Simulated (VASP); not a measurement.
## TiO2: efg calculation (part 1 of 2)

TiO2 (P4₂/mnm, 6 atoms in the cell), computed with Kohn-Sham DFT of a periodic cell, PBEsol, VASP PAW PBE potentials, recommended, no spin polarisation (VASP 6.6.1).

The structure derives from an entry of the Crystallography Open Database.

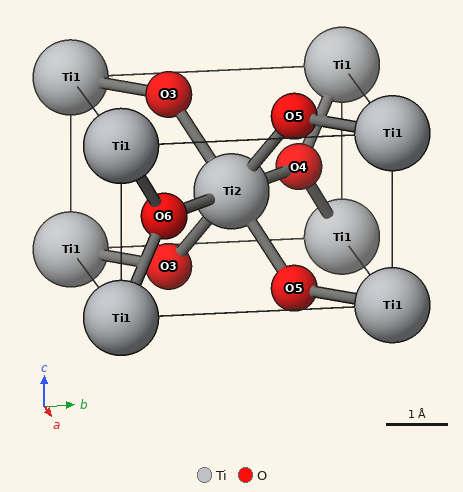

Fig. 1: The structure (ball-and-stick view of the cell of the calculation, seen slightly off an axis; atoms are numbered from 1 in the order of the input). Near neighbours in the crystal (not all of them lie inside the picture): Ti has 6 O at 1.95 to 1.98 Å; O has 3 Ti at 1.95 to 1.98 Å.

**INCAR**
```
SYSTEM = TiO2
  PREC = Accurate
  ENCUT = 520
  EDIFF = 1E-7
  ISMEAR = -1
  SIGMA = 0.02
  LREAL = .FALSE.
  LASPH = .TRUE.
  NELM = 60
  ALGO = Normal
  ISIF = 2
  LWAVE = .FALSE.
  LCHARG = .FALSE.
  GGA = PS
  LEFG = .TRUE.
```

**KPOINTS**
```
Automatic mesh
0
G
  5 5 8
  0 0 0
```

**POSCAR**
```
TiO2
1.0
    4.5922000000      0.0000000000      0.0000000000
    0.0000000000      4.5922000000      0.0000000000
    0.0000000000      0.0000000000      2.9574000000
Ti O
2 4
Direct
    0.0000000000      0.0000000000      0.0000000000
    0.5000000000      0.5000000000      0.5000000000
    0.3049600000      0.3049600000      0.0000000000
    0.1950400000      0.8049600000      0.5000000000
    0.6950400000      0.6950400000      0.0000000000
    0.8049600000      0.1950400000      0.5000000000
```

Machine: 1 thread of Intel Xeon (Granite Rapids), 64 GiB of memory available, shared host.

Launch command:
```bash
cat potpaw_PBE.64/Ti_sv/POTCAR potpaw_PBE.64/O/POTCAR > POTCAR
mpirun -np 1 vasp_std > vasp.out
```

**OSZICAR**
```
N       E                     dE             d eps       ncg     rms          rms(c)
DAV:   1     0.677326045852E+03    0.67733E+03   -0.25190E+04  1680   0.202E+03
DAV:   2     0.499594846477E+02   -0.62737E+03   -0.60780E+03  1832   0.582E+02
DAV:   3    -0.671445217932E+02   -0.11710E+03   -0.11278E+03  2656   0.215E+02
DAV:   4    -0.724463850975E+02   -0.53019E+01   -0.52962E+01  2264   0.493E+01
DAV:   5    -0.726627977090E+02   -0.21641E+00   -0.21636E+00  2384   0.830E+00    0.313E+01
DAV:   6    -0.566300393800E+02    0.16033E+02   -0.11171E+02  2040   0.103E+02    0.118E+01
DAV:   7    -0.562434445582E+02    0.38659E+00   -0.15926E+01  2124   0.315E+01    0.774E+00
DAV:   8    -0.563770722844E+02   -0.13363E+00   -0.50706E+00  2084   0.208E+01    0.501E+00
DAV:   9    -0.561014880241E+02    0.27558E+00   -0.29539E+00  2100   0.152E+01    0.155E+00
DAV:  10    -0.560957159201E+02    0.57721E-02   -0.17174E-01  2116   0.322E+00    0.211E-01
DAV:  11    -0.560968281964E+02   -0.11123E-02   -0.12920E-02  2520   0.736E-01    0.122E-01
DAV:  12    -0.560967868663E+02    0.41330E-04   -0.90811E-04  2188   0.245E-01    0.387E-02
DAV:  13    -0.560967611793E+02    0.25687E-04   -0.12495E-04  2320   0.764E-02    0.108E-02
DAV:  14    -0.560967617437E+02   -0.56441E-06   -0.25293E-05  2136   0.353E-02    0.894E-03
DAV:  15    -0.560967611482E+02    0.59549E-06   -0.11405E-05  2256   0.284E-02    0.405E-03
DAV:  16    -0.560967610318E+02    0.11635E-06   -0.11656E-06  2000   0.106E-02    0.252E-04
DAV:  17    -0.560967610170E+02    0.14883E-07   -0.26931E-08  1192   0.167E-03
   1 F= -.56096761E+02 E0= -.56096761E+02  d E =-.237966E-10
```

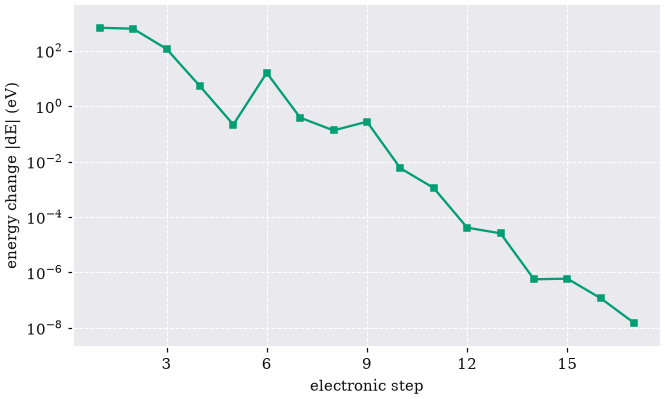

Fig. 2: Convergence of the self-consistent field: energy change |dE| against the electronic step. It takes 17 electronic steps. The density is held fixed in the first few steps, and dE rises again when its update begins.

**Parts of OUTCAR**
```
SYSTEM = TiO2
   PREC = Accurate
   ENCUT = 520
   EDIFF = 1E-7
   ISMEAR = -1
   LREAL = .FALSE.
   LASPH = .TRUE.
   NELM = 60
   ISIF = 2
   GGA = PS

 ion  position               nearest neighbor table
   1  0.000  0.000  0.000-   4 1.95   6 1.95   4 1.95   6 1.95   5 1.98   3 1.98
   2  0.500  0.500  0.500-   3 1.95   5 1.95   3 1.95   5 1.95   4 1.98   6 1.98
   3  0.305  0.305  0.000-   2 1.95   2 1.95   1 1.98
   4  0.195  0.805  0.500-   1 1.95   1 1.95   2 1.98
   5  0.695  0.695  0.000-   2 1.95   2 1.95   1 1.98
   6  0.805  0.195  0.500-   1 1.95   1 1.95   2 1.98

  LATTYP: Found a simple tetragonal cell.
 ALAT       =     4.5922000000
 C/A-ratio  =     0.6440050520

  Lattice vectors:

 A1 = (   4.5922000000,   0.0000000000,   0.0000000000)
 A2 = (   0.0000000000,   4.5922000000,   0.0000000000)
 A3 = (   0.0000000000,   0.0000000000,   2.9574000000)

Analysis of symmetry for initial positions (statically):
=====================================================================
 Subroutine PRICEL returns:
 Original cell was already a primitive cell.

 Routine SETGRP: Setting up the symmetry group for a
 simple tetragonal supercell.

 Subroutine GETGRP returns: Found 16 space group operations
 (whereof  8 operations were pure point group operations)
 out of a pool of 16 trial point group operations.

The static configuration has the point symmetry D_2h.
 The point group associated with its full space group is D_4h.

Analysis of symmetry for dynamics (positions and initial velocities):
=====================================================================
 Subroutine PRICEL returns:
 Original cell was already a primitive cell.

 Routine SETGRP: Setting up the symmetry group for a
 simple tetragonal supercell.

 Subroutine GETGRP returns: Found 16 space group operations
 (whereof  8 operations were pure point group operations)
 out of a pool of 16 trial point group operations.

The dynamic configuration has the point symmetry D_2h.
 The point group associated with its full space group is D_4h.

 Subroutine INISYM returns: Found 16 space group operations
 (whereof  8 operations are pure point group operations),
 and found     1 'primitive' translations

----------------------------------------------------------------------------------------

                                     Primitive cell

  volume of cell :      62.3665

  direct lattice vectors                    reciprocal lattice vectors
     4.592200000  0.000000000  0.000000000     0.217760550  0.000000000  0.000000000
     0.000000000  4.592200000  0.000000000     0.000000000  0.217760550  0.000000000
     0.000000000  0.000000000  2.957400000     0.000000000  0.000000000  0.338134848

  length of vectors
     4.592200000  4.592200000  2.957400000     0.217760550  0.217760550  0.338134848

  position of ions in fractional coordinates (direct lattice)
     0.000000000  0.000000000  0.000000000
     0.500000000  0.500000000  0.500000000
     0.304960000  0.304960000  0.000000000
     0.195040000  0.804960000  0.500000000
     0.695040000  0.695040000  0.000000000
     0.804960000  0.195040000  0.500000000

  ion indices of the primitive-cell ions
   primitive index   ion index
                 1           1
                 2           2
                 3           3
                 4           4
                 5           5
                 6           6

----------------------------------------------------------------------------------------

 KPOINTS: Automatic mesh

Automatic generation of k-mesh.
 Grid dimensions read from file:
 generate k-points for:    5    5    8

 Generating k-lattice:

  Cartesian coordinates                     Fractional coordinates (reciprocal lattice)
     0.043552110  0.000000000  0.000000000     0.200000000  0.000000000  0.000000000
     0.000000000  0.043552110  0.000000000     0.000000000  0.200000000  0.000000000
     0.000000000  0.000000000  0.042266856     0.000000000  0.000000000  0.125000000

  Length of vectors
     0.043552110  0.043552110  0.042266856

  Shift w.r.t. Gamma in fractional coordinates (k-lattice)
     0.000000000  0.000000000  0.000000000

 Subroutine IBZKPT returns following result:
 ===========================================

 Found     30 irreducible k-points:

 Following reciprocal coordinates:
            Coordinates               Weight
  0.000000  0.000000  0.000000      1.000000
  0.200000  0.000000  0.000000      4.000000
  0.400000  0.000000  0.000000      4.000000
  0.200000  0.200000  0.000000      4.000000
  0.400000  0.200000  0.000000      8.000000
  0.400000  0.400000  0.000000      4.000000
  0.000000  0.000000  0.125000      2.000000
  0.200000  0.000000  0.125000      8.000000
  0.400000  0.000000  0.125000      8.000000
  0.200000  0.200000  0.125000      8.000000
  0.400000  0.200000  0.125000     16.000000
  0.400000  0.400000  0.125000      8.000000
  0.000000  0.000000  0.250000      2.000000
  0.200000  0.000000  0.250000      8.000000
  0.400000  0.000000  0.250000      8.000000
  0.200000  0.200000  0.250000      8.000000
  0.400000  0.200000  0.250000     16.000000
  0.400000  0.400000  0.250000      8.000000
  0.000000  0.000000  0.375000      2.000000
  0.200000  0.000000  0.375000      8.000000
  0.400000  0.000000  0.375000      8.000000
  0.200000  0.200000  0.375000      8.000000
  0.400000  0.200000  0.375000     16.000000
  0.400000  0.400000  0.375000      8.000000
 [... further k-points ...]
   k-points           NKPTS =     30   k-points in BZ     NKDIM =     30   number of bands    NBANDS=     28
   number of dos      NEDOS =    301   number of ions     NIONS =      6
   total plane-waves  NPLWV =  31104
   dimension x,y,z NGX =    36 NGY =   36 NGZ =   24
   dimension x,y,z NGXF=    72 NGYF=   72 NGZF=   48
   ions per type =               2   4
   NGX,Y,Z   is equivalent  to a cutoff of  13.03, 13.03, 13.49 a.u.
   NGXF,Y,Z  is equivalent  to a cutoff of  26.07, 26.07, 26.98 a.u.
 SYSTEM =  TiO2
   PREC   = accura    normal or accurate (medium, high low for compatibility)
   ISTART =      0    job   : 0-new  1-cont  2-samecut
   ICHARG =      2    charge: 1-file 2-atom 10-const
   ISPIN  =      1    spin polarized calculation?
   LNONCOLLINEAR =      F non collinear calculations
   LSORBIT =      F    spin-orbit coupling
   LASPH  =      T    aspherical Exc in radial PAW
   ENCUT  =  520.0 eV  38.22 Ry    6.18 a.u.   8.54  8.54  5.50*2*pi/ulx,y,z
   NELM   =     60;   NELMIN=  2; NELMDL= -5     # of ELM steps
   EDIFF  = 0.1E-06   stopping-criterion for ELM
   LREAL  =      F    real-space projection
   EDIFFG = 0.1E-05   stopping-criterion for IOM
   NSW    =      0    number of steps for IOM
   IBRION =     -1    ionic relax: 0-MD 1-quasi-New 2-CG
   NFREE  =      0    steps in history (QN), initial steepest desc. (CG)
   ISIF   =      2    stress and relaxation
   ISYM   =      2    0-nonsym 1-usesym 2-fastsym
   POTIM  = 0.5000    time-step for ionic-motion
   TEBEG  =    0.0;   TEEND  =   0.0 temperature during run
   PSTRESS=    0.0 pullay stress
   NELECT =      48.0000    total number of electrons
   NUPDOWN=      -1.0000    fix difference up-down
   EMIN   =  10.00;   EMAX   =-10.00  energy-range for DOS
   EFERMI =   0.00;   METHOD = LEGACY
   ISMEAR =    -1;   SIGMA  =   0.02  broadening in eV -4-tet -1-fermi 0-gaus
   EFERMI_NEDOS =   21; number of points for ismear=-14 and -15
   IALGO  =     38    algorithm
   IMIX   =      4    mixing-type and parameters
     AMIX     =   0.40;   BMIX     =  1.00
     AMIX_MAG =   1.60;   BMIX_MAG =  1.00
  volume/ion in A,a.u.               =      10.39        70.15
  Fermi-wavevector in a.u.,A,eV,Ry     =   1.500277  2.835112 30.624403  2.250830
  Thomas-Fermi vector in A             =   2.611798
   LORBIT       =      0    0 simple, 1 ext, 2 COOP (PROOUT), +10 PAW based schemes
   GGA     = PS    functional components
   LHFCALC =     F    Hartree Fock is set to
   AEXX    =    0.0000 exact exchange contribution
   IVDW    =     0    specifies the selected vdW correction
   LEPSILON=     F    determine dielectric tensor
   LRPA    =     F    only Hartree local field effects (RPA)
 non-spin polarized calculation
  energy-cutoff  :      520.00
  volume of cell :       62.37
 maximum number of plane-waves:      1692
 NGX is ok and might be reduce to    36
   NGX = 17   NGY = 17   NGZ = 11

 number of electron      48.0000021 magnetization

 Free energy of the ion-electron system (eV)
  ---------------------------------------------------
  ext. energy  EPLUGINS =         0.00000000
  ---------------------------------------------------
  free energy    TOTEN  =       -56.09676102 eV

  energy without entropy =      -56.09676102  energy(sigma->0) =      -56.09676102

 E-fermi :   5.1230     XC(G=0): -11.7078     alpha+bet :-13.8113

 val. band max:        4.7432944247   @ k =   0.0000   0.0000   0.0000
 cond. band min:       6.5784583475   @ k =   0.0000   0.0000   0.0000
 fundamental gap:      1.8351639228
 Fermi energy:         5.1230137421
```

Cost: the VASP run behind this (6 atoms in its input) took 24 s of wall time on one MPI rank of Intel Xeon 6975P-C (Granite Rapids). The machine was shared with other jobs.
